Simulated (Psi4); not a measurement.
# OH (SMILES [OH]) at UTPSSh/aug-cc-pVTZ

Aim: the vertical electron affinity of OH at UTPSSh/aug-cc-pVTZ, from 2 runs. 

The calculation is run with Psi4 1.11.

**Experimental background.**

The best established values for the free radical concern the A ²Σ⁺–X ²Π transition. Comb-referenced laser-induced fluorescence on a cold molecular beam puts the v = 0 origin of A at 971954529.2 MHz for ¹⁶OH and at 973940524.8 MHz for ¹⁶OD, the latter with errors of 0.021 and 0.062 MHz [1]. These are origins of an effective Hamiltonian written in N². The stretch is softer in A than in X, so zero-point energy lowers the origin by roughly 280 cm⁻¹ in OH and 200 cm⁻¹ in OD relative to the difference between the potential minima.

For OD, a fit to earlier term values gives 32528.873 cm⁻¹, counted from the lowest X level [2]. This is about 42 cm⁻¹ above the beam value because the zero of energy differs.

The rotational constants of A (v = 0) are 508601.5809 ± 0.0053 MHz for OH and 271124.841 ± 0.013 MHz for OD [1]. For X (v = 0), a global fit from earlier work gives 555661.4693 and 296158.6891 MHz [1], while another set based on earlier data has 18.5504 and 9.8831 cm⁻¹ [2]. The two OH values differ by about 0.016 cm⁻¹, probably through the form of the Hamiltonian. The spin-orbit constant of X in OH, also from earlier data, is −139.0746 cm⁻¹ [2].

Hyperfine constants of A (v = 0) come from fits that join the beam lines to earlier splittings. For the proton, b_F is 772.077 ± 0.026 MHz and c is 161.732 ± 0.068 MHz; for the deuteron they are 118.468 ± 0.020 and 24.863 ± 0.056 MHz, with eQq₀ = 0.277 ± 0.026 MHz [1]. The ratios of H to D, near 6.5, are those expected from the nuclear moments.

The D ²Σ⁻ state was measured by vacuum-ultraviolet Fourier-transform absorption in discharges through water vapour and helium. Counted from the lowest X level, its v = 0 and v = 1 origins are 81798.3457 ± 0.0084 and 84361.745 ± 0.033 cm⁻¹ in OH, and 81904.8700 ± 0.0092 and 83813.5024 ± 0.0059 cm⁻¹ in OD [2]. The vibrational intervals are thus 2563.40 and 1908.63 cm⁻¹. In OD, B is 8.22893 ± 0.00045 cm⁻¹ for v = 0 and 8.0568 ± 0.0059 cm⁻¹ for v = 1 [2].

Matrix values are less direct. The OH stretch lies at 3548.5 cm⁻¹ in irradiated, carbon-doped solid argon at 10 K [4]. A harmonic frequency for the free radical should be roughly 190 cm⁻¹ higher, mostly through anharmonicity, with some 20 cm⁻¹ due to the matrix. In solid neon at 7 K, OH from photolysed trace water shows sharp lines at 308 and 283 nm [3], which match the 0–0 and 1–0 bands of A–X.

The most doubtful value for structural comparison is B = 15.201 ± 0.014 cm⁻¹ for D (v = 0) in OH, a locally perturbed level fitted with higher-order terms [2]. It is about two per cent below what mass scaling from OD gives.

Sources

[1] "Precision spectra of $A\, ^2\Sigma^+,v'=0 \leftarrow X\, ^2\Pi_{3/2},v''=0,J''=3/2$ transitions in $^{16}$OH and $^{16}$OD" (2018, arXiv:1805.10194)
[2] "High-resolution one-photon absorption spectroscopy of the $D\,{}^2\Sigma^- \leftarrow X\,{}^2\Pi$ system of radical OH and OD" (2017, arXiv:1709.02509)
[3] "Can neutral and ionized PAHs be carriers of the UV extinction bump and the diffuse interstellar bands?" (2011, arXiv:1108.2972)
[4] "Laboratory experiments on the low temperature formation of carbonaceous grains in the ISM" (2017, arXiv:1710.08445)

The runs below aren't set against these values.

## (1) The structure to begin with

The species is OH (2 atoms), meant as a doublet with charge 0. SMILES: `[OH]`. The shape is that of a PBE0-D4/def2-TZVP optimisation.

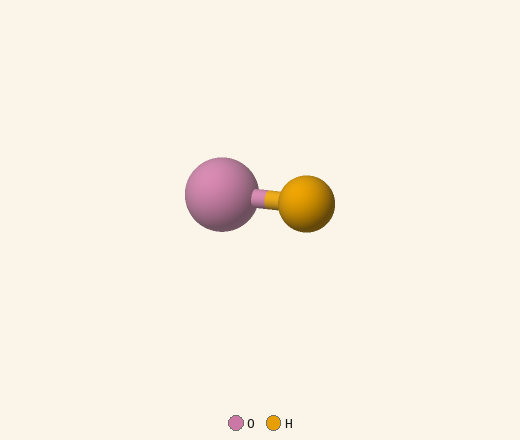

Viewed from a chosen angle; oxygen pink, hydrogen amber.

## (2) The energy at UTPSSh/aug-cc-pVTZ

job.py reads:

```python
import psi4

psi4.set_memory(2200000000)
psi4.set_num_threads(1)
psi4.set_output_file('output.dat', False)

m = psi4.geometry("""
0 2
O      0.415880    -0.133150     0.214550
H     -0.415880     0.133150    -0.214550
units angstrom
symmetry c1
""")

psi4.set_options({
    'basis': 'aug-cc-pVTZ',
    'reference': 'uks',
    'puream': True,
    'e_convergence': 1e-09,
    'd_convergence': 1e-08,
    'scf_type': 'pk',
    'dft_radial_points': 99,
    'dft_spherical_points': 590,
    'maxiter': 100,
})

e, wfn = psi4.energy("tpssh", return_wfn=True)
psi4.oeprop(wfn, "QUADRUPOLE", "LOWDIN_CHARGES", "MAYER_INDICES")
print('E =', round(e, 9))
```

Launch:

```bash
$ python job.py
```

output.dat:

```text
[...]
  Running in c1 symmetry.
[...]
  Nuclear repulsion =    4.350574239688279
[...]
  Multiplicity = 2
[...]
  Nalpha       = 5
  Nbeta        = 4
[...]
    Number of basis functions: 69
[...]
   @UKS iter   1:   -75.70801100457636   -3.49984e-01   5.78698e-03 ADIIS/DIIS
[...]
   @UKS iter  10:   -75.76527956641335   -9.66338e-13   1.50678e-09 DIIS
[...]
   @S^2 Observed:                7.529236467E-01
[...]
    Orbital Energies [Eh]
    ---------------------
    Alpha Occupied:
       1A    -19.134103     2A     -1.003354     3A     -0.462044
       4A     -0.404080     5A     -0.325899
    Alpha Virtual:
       6A     -0.016571     7A      0.076956     8A      0.093040
       9A      0.101099    10A      0.113039    11A      0.182694
      12A      0.200607    13A      0.204950    14A      0.317453
      15A      0.492258    16A      0.499032    17A      0.506572
      18A      0.589186    19A      0.600979    20A      0.689909
      21A      0.717175    22A      0.736433    23A      0.762925
      24A      0.816817    25A      0.817232    26A      0.837631
[...]
  @UKS Final Energy:   -75.76527956641335
   => Energetics <=
    Nuclear Repulsion Energy =              4.3505742396882789
    One-Electron Energy =                -112.6201354601996627
    Two-Electron Energy =                  40.5392438553159877
    DFT Exchange-Correlation Energy =      -8.0349622012179687
    Empirical Dispersion Energy =           0.0000000000000000
    VV10 Nonlocal Energy =                  0.0000000000000000
    Total Energy =                        -75.7652795664133549
[...]
 Multipole Moments:
 ------------------------------------------------------------------------------------
     Multipole            Electronic (a.u.)      Nuclear  (a.u.)        Total (a.u.)
 ------------------------------------------------------------------------------------
 L = 1.  Multiply by 2.5417464519 to convert [e a0] to [Debye]
 Dipole X            :          0.0000000            0.0000000            0.0000000
 Dipole Y            :          0.0000000           -0.0000000            0.0000000
 Dipole Z            :          0.2178742           -0.8578758           -0.6400016
 Magnitude           :                                                    0.6400016
 L = 2.  Multiply by 1.3450342976 to convert [e a0^2] to [Debye ang]
 Quadrupole XX       :         -4.5099122            0.0000000           -4.5099122
 Quadrupole XY       :         -0.4901516           -0.0000000           -0.4901516
[...]
```

The script printed:

```text
E = -75.765279566
```

It took 9 s on 1 thread of Intel Xeon 6975P-C (Granite Rapids), shared host; peak memory 0.83 GiB.

## (3) The singlet anion: energy and gradient at TPSSh/aug-cc-pVTZ

input.in reads:

```
memory 2200 mb

molecule {
  -1 1
  O      0.415880    -0.133150     0.214550
  H     -0.415880     0.133150    -0.214550
  symmetry c1
}

set basis aug-cc-pVTZ
set puream true
set e_convergence 1e-09
set d_convergence 1e-08
set scf_type pk
set dft_radial_points 99
set dft_spherical_points 590

result, w = gradient("tpssh", return_wfn=True)
oeprop(w, "LOWDIN_CHARGES", "MAYER_INDICES", "QUADRUPOLE")
print_variables()
```

Launch:

```bash
$ psi4 -i input.in -o input.out -n 1
```

input.out:

```text
[...]
  Running in c1 symmetry.
[...]
  Nuclear repulsion =    4.350574239688279
[...]
  Multiplicity = 1
[...]
  Nalpha       = 5
  Nbeta        = 5
[...]
    Number of basis functions: 69
[...]
   @RKS iter   1:   -75.44516046970772   -8.71330e-02   1.40349e-02 DIIS/ADIIS
[...]
   @RKS iter  10:   -75.82407980828006   -2.13021e-11   4.76988e-09 DIIS
[...]
    Orbital Energies [Eh]
    ---------------------
    Doubly Occupied:
       1A    -18.700871     2A     -0.572715     3A     -0.076073
       4A      0.061645     5A      0.061645
[...]
  @RKS Final Energy:   -75.82407980828006
   => Energetics <=
    Nuclear Repulsion Energy =              4.3505742396882789
    One-Electron Energy =                -116.2590526301883500
    Two-Electron Energy =                  44.3252931650443074
    DFT Exchange-Correlation Energy =      -8.2408945828243176
    Empirical Dispersion Energy =           0.0000000000000000
    VV10 Nonlocal Energy =                  0.0000000000000000
    Total Energy =                        -75.8240798082800893
[...]
  -Total Gradient:
     Atom            X                  Y                   Z
    ------   -----------------  -----------------  -----------------
       1        0.000000000000    -0.000000000000     0.003721805221
       2        0.000000000000     0.000000000000    -0.003721886462
[...]
 Multipole Moments:
 ------------------------------------------------------------------------------------
     Multipole            Electronic (a.u.)      Nuclear  (a.u.)        Total (a.u.)
 ------------------------------------------------------------------------------------
 L = 1.  Multiply by 2.5417464519 to convert [e a0] to [Debye]
 Dipole X            :          0.0000000            0.0000000            0.0000000
 Dipole Y            :         -0.0000000           -0.0000000           -0.0000000
 Dipole Z            :          0.4206284           -0.8578758           -0.4372474
 Magnitude           :                                                    0.4372474
 L = 2.  Multiply by 1.3450342976 to convert [e a0^2] to [Debye ang]
 Quadrupole XX       :         -8.1118642            0.0000000           -8.1118642
 Quadrupole XY       :         -0.0000000           -0.0000000           -0.0000000
[...]
```

It took 7.8 s on 1 thread of Intel Xeon 6975P-C (Granite Rapids), shared host; peak memory 0.84 GiB.

## (4) Results

Level: UTPSSh/aug-cc-pVTZ.

| quantity | value |
| --- | --- |
| doublet OH: total energy | -75.76528 Eh |
| doublet OH: dipole moment | 1.63 D |
| doublet OH: HOMO energy (highest over α and β) | -8.25 eV |
| doublet OH: LUMO energy (lowest over α and β) | -5.15 eV |
| doublet OH: ⟨S²⟩ | 0.753 |
| singlet anion: total energy | -75.82408 Eh |
| singlet anion: HOMO energy | 1.68 eV |
| singlet anion: LUMO energy | 3.91 eV |
| singlet anion: HOMO–LUMO gap (to an unbound level, set by the basis) | 2.23 eV |
| singlet anion: largest force on an atom | 0.191 eV/Å |
| vertical electron affinity (to the singlet anion) | 1.600 eV |

In words: At fixed nuclei the extra electron is bound by 1.60 eV (37 kcal/mol). The HOMO (singlet anion) lies at positive energy, 1.68 eV; only total energies tell whether the electron is bound.
